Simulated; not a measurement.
## TlBr: single-point calculation

System: TlBr (Fm-3m, 2 atoms in the cell).
Method: DFT PBEsol, scalar-relativistic, plane waves, PAW, no spin polarisation.

The structure derives from a Materials Project entry. Figures and captions count atoms from 1; the log counts them from 0 in places.

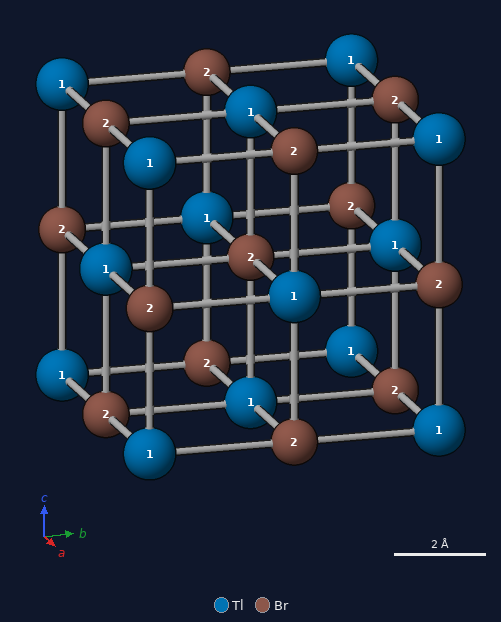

**Figure 1.** The structure (ball-and-stick view of the cell 4 times as large as that of the calculation, set on its symmetry axes, seen slightly off an axis; atoms are numbered from 1 in the order of the input).

### The input
```yaml
crystal:
  lattice:
    - [0.0, 3.3420417635, 3.3420417635]
    - [3.3420417635, 0.0, 3.3420417635]
    - [3.3420417635, 3.3420417635, 0.0]
  atoms:
    - { symbol: Tl, position: [0.0, 0.0, 0.0] }
    - { symbol: Br, position: [0.5, 0.5, 0.5] }
basis:
  ecutwfc: 420
kpoints:
  mp_grid: { grid: [8, 8, 8] }
hamiltonian:
  xc: pbesol
scf:
  occupations: { method: gaussian, width: 0.05 }
output:
  forces: true
  stress: true
  eigenvalues: true
  write_density: true
  write_potential: true
  elf: true
  volumetric_format: npy
```

Command:
```bash
dft run input.yaml --threads 1 --pin off --max-ram 1228MiB --backend cpu --events-out ev --progress --plain --runs-dir out
```

### What the program printed
```
Engine: dft, aarch64-unknown-linux-gnu
Pseudopotentials: kind: paw
Pseudopotential: Tl, paw, valence charge 13, recommended cutoff 420 eV (normal), Tl.paw
Pseudopotential: Br, paw, valence charge 7, recommended cutoff 420 eV (normal), Br.paw
Functional definition: PBEsol
  exchange = pbesol_x
  correlation = pbesol_c
Crystal: 2 atoms, lattice volume = 74.656 Å³
Basis set: ecut = 420 eV, 1459 PW (Γ), exchange–correlation on 64×64×64 points (8 copies of the dense FFT grid, shifted against one another)
Bands: 14, of which v1, the nominal top of the filled ones, is band 10 counted from 1 (9 counted from 0)
Symmetry: 48 space group operations
Space group: Fm-3m (ITA 225), of the structure as read, at distance tolerance 4.2e-5 Å
k-points: 29 of 512
Non-local potential: Tl, projectors of the file, l = 0: 2, l = 1: 2, l = 2: 2, l = 3: 1
Non-local potential: Br, projectors of the file, l = 0: 2, l = 1: 2, l = 2: 2
PAW form: soft (Blöchl's): semilocal exchange-correlation on the pseudo side does not see the compensation charge
PAW frozen core: Tl, regenerated for the run's functional, and the local potential with it (the file was generated under x = pbe(κ = 0.804, μ = 0.2195149727645171), c = pbe(β = 0.06672455060314922))
PAW frozen core: Br, regenerated for the run's functional, and the local potential with it (the file was generated under x = pbe(κ = 0.804, μ = 0.2195149727645171), c = pbe(β = 0.06672455060314922))
PAW one-centre angular grid: Tl, 590 points (default); XC on 64 Gauss nodes
PAW one-centre angular grid: Br, 110 points (default); XC on 64 Gauss nodes
Initial density: superposition of atomic densities (neutral atoms: chi_scale 0, normalization atom), corrected by the library's trained network
Initial wavefunctions: pseudopotential atomic-orbital guess
Functional: x = pbesol(κ = 0.804, μ = 0.12345679012345678), c = pbesol(β = 0.046)
SCF iter   1: F=—  HF=-14033.688781 eV  |F-HF|=—  |Δ(HF+E_count)|=         —  Δρ=1.89e-3  dr2=3.73e-3  ethr=1.77e-3  ⟨swp⟩=6.1  Hψ=2265  notcnv=0
preconditioner: auto → none  [insulator: Δε(μ)=2.021 eV  Ē_g=12.554 eV  σ=0.050 eV  W_gap=1.00  n_scr=14 (ndim 8)  ℏωp=19.2 eV  f_vac=0.061  D(μ)=0.00/eV (n_scr^D=0)  ε∞_Penn≈3.3]
SCF iter   2: F=—  HF=-14033.686267 eV  |F-HF|=—  |Δ(HF+E_count)|=   2.51e-3  Δρ=6.20e-4  dr2=3.27e-4  ethr=1.86e-5  ⟨swp⟩=2.0  Hψ=1038  notcnv=0
SCF iter   3: F=—  HF=-14033.686378 eV  |F-HF|=—  |Δ(HF+E_count)|=   1.11e-4  Δρ=2.06e-4  dr2=2.38e-5  ethr=1.63e-6  ⟨swp⟩=2.3  Hψ=589  notcnv=0
SCF iter   4: F=—  HF=-14033.686416 eV  |F-HF|=—  |Δ(HF+E_count)|=   3.76e-5  Δρ=1.20e-4  dr2=2.32e-5  ethr=1.19e-7  ⟨swp⟩=2.0  Hψ=696  notcnv=0
SCF iter   5: F=—  HF=-14033.686410 eV  |F-HF|=—  |Δ(HF+E_count)|=   5.78e-6  Δρ=2.62e-5  dr2=1.16e-6  ethr=1.16e-7  ⟨swp⟩=2.6  Hψ=616  notcnv=0
SCF iter   6: F=-14033.686411 eV  HF=-14033.686411 eV  |F-HF|=4.57e-8  |Δ(HF+E_count)|=   3.52e-7  Δρ=7.40e-6  dr2=7.26e-8  ethr=5.00e-10  ⟨swp⟩=7.9  Hψ=3100  notcnv=0
SCF 1 converged in 6 iterations: F = -14033.686411 eV  dr2 = 7.26e-8
  greatest PAW one-centre occupation: 0.967 electrons in one spin orbital (limit 2), on the Tl atom at site 0 (counted from 0), in its partial waves of l = 2
```

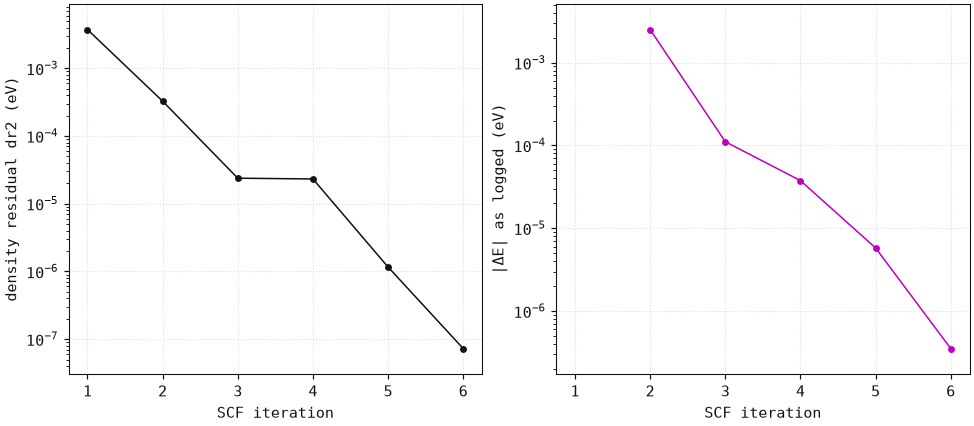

**Figure 2.** Convergence of the self-consistent field: density residual dr2 and size of the energy change against the SCF iteration. The residual falls at every step.

```
SCF converged after 6 iterations
Free energy (F): -14033.686411 eV
Harris-Foulkes:  -14033.686411 eV  (|F-HF|=4.57e-8)
Internal energy: -14033.686411 eV  (E = F + TS)
E sigma→0 (E₀):  -14033.686411 eV
Fermi energy:    4.556490 eV
--- Per-component energies (eV) ---
  E_band       = -75.197819
  E_kinetic    = 463.831298
  E_local      = -1376.871238  (includes V_loc(G=0)·N_el)
  E_nonlocal   = 390.370980
  E_hartree    = 487.183010
  E_xc         = -490.037084
  E_vxc        = -245.285871  (∫ρ·V_xc dr)
  E_paw        = -12218.038803  (= ΣΔE_a)
  E_vpaw       = -281.605260  (= ΣTr[D̂ρ^β])
  E_aug_tail   = 0.000035  (compensation charges beyond the density's cutoff)
  E_ewald      = -1290.255144
  E_core_change = 0.130535  (= ΣΔE_core)
  E_smearing   = -0.000000  (= −TS)
  E_closure    = -0.000000  (closes the sum)
  Σ components = -14033.686411   (vs F -14033.686411, Δ=0.00e0)
--- Forces (eV/Å), atoms counted from 1 ---
  atom   1  Tl    -0.00000000     0.00000000     0.00000000
  atom   2  Br     0.00000000    -0.00000000     0.00000000
  max |Σ_I F_I| component: 1.63e-29 eV/Å
--- Stress (GPa, compression-positive) ---
       -1.024759       0.000000      -0.000000
        0.000000      -1.024759       0.000000
        0.000000      -0.000000      -1.024759
  P = ⅓ Tr σ = -1.0248 GPa (-10.248 kbar)
--- Band table (eV; the first three rows and the last of 29) ---
  k-point 0: bands = ["-10.2642", "-6.4315", "-6.4315", "-6.4315", "-6.4248", "-6.4248", "-0.6967", "1.9207", "1.9207", "1.9207", "9.6601", "9.6601", "9.6601", "11.5688"]
  k-point 1: bands = ["-10.2423", "-6.4315", "-6.4315", "-6.4313", "-6.4250", "-6.4250", "-0.8766", "1.9414", "1.9414", "2.1595", "8.5894", "9.1938", "9.1938", "11.3661"]
  k-point 2: bands = ["-10.1886", "-6.4419", "-6.4419", "-6.4314", "-6.4152", "-6.4152", "-1.2329", "1.9945", "1.9945", "2.6892", "7.1473", "8.4095", "8.4095", "11.3376"]
  k-point 28: bands = ["-10.1124", "-6.4318", "-6.4211", "-6.4211", "-6.3903", "-6.3458", "-0.8734", "0.9479", "0.9479", "2.6971", "7.3394", "8.4892", "8.4892", "12.3803"]
```

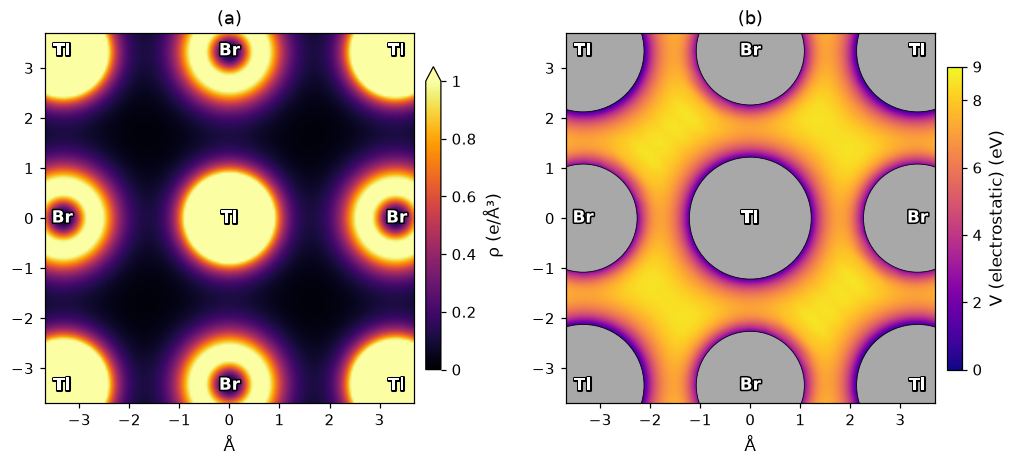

**Figure 3.** (a) valence charge density (pseudo); (b) electrostatic potential energy of an electron on the (100) plane of the conventional cell. Grey discs, where drawn, cover atomic cores. The section cuts through Tl and Br sites. Tl–Br (3.34 Å): the density is about 0.12 e/Å³ at the midpoint. Away from the nuclei the density in this plane falls to 0.02 e/Å³ at its lowest. Outside the cores the potential energy rises away from the atoms and is highest about 1.8 Å from the nearest atoms; outside the discs it spans about 8 eV, and its zero is arbitrary. The fields are those of the smooth PAW valence density.

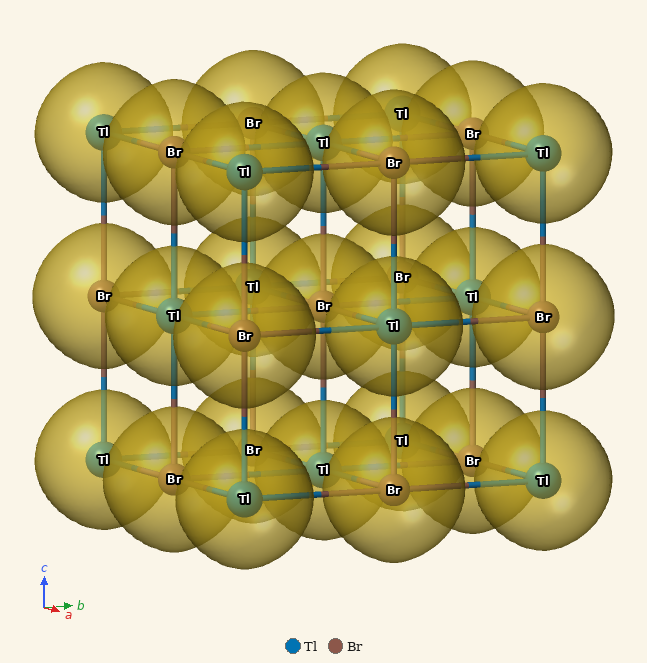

**Figure 4.** Isosurface of the valence pseudo-density at 0.15 e/Å³ (yellow), seen at an oblique angle. Sticks mark near contacts. The outline is the cell set on symmetry axes. At this value the density breaks into separate islands; it holds about 85 % of the electrons treated as valence (semicore included). It is pinched off along the Tl–Br (3.34 Å) contacts. On the grid the lowest density along these lines, outside the cores, is 0.11 e/Å³ (Tl–Br, 3.34 Å).

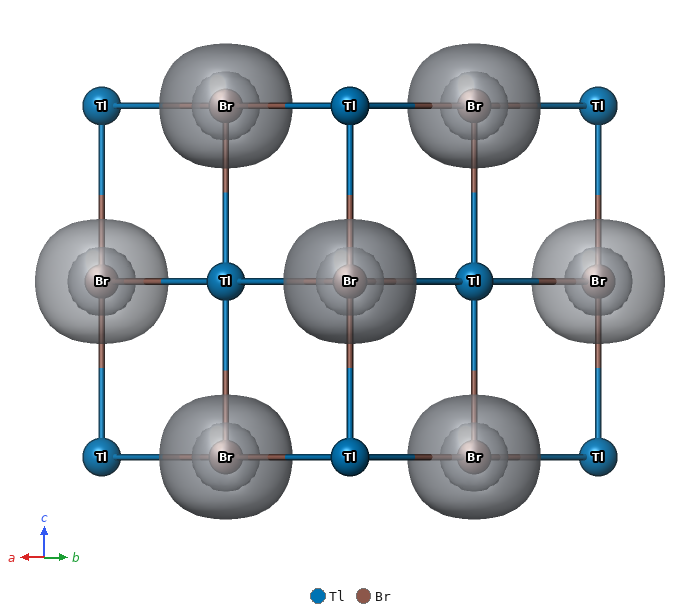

**Figure 5.** Isosurface of the electron localisation function at 0.75 (grey), seen along [110]. Only the valence region is drawn (cores and ρ < 0.01 e/Å³ removed). Sticks mark near contacts. The outline is the cell set on symmetry axes.

### Results in brief

```tsv
quantity	value
outcome	converged
space group (tolerance 0.01 Å)	Fm-3m (225)
electrons treated	20
free energy	−14033.6864 eV
Fermi energy	4.556 eV
gap on the k-point mesh	2.05 eV
pressure	−1.02 GPa
largest force (length of the vector)	under 0.001 eV/Å
hardware	1 thread of an Arm (aarch64) CPU, shared host
wall time	3 s
peak memory	0.31 GiB
```

Spin–orbit coupling is left out, which matters for Tl.
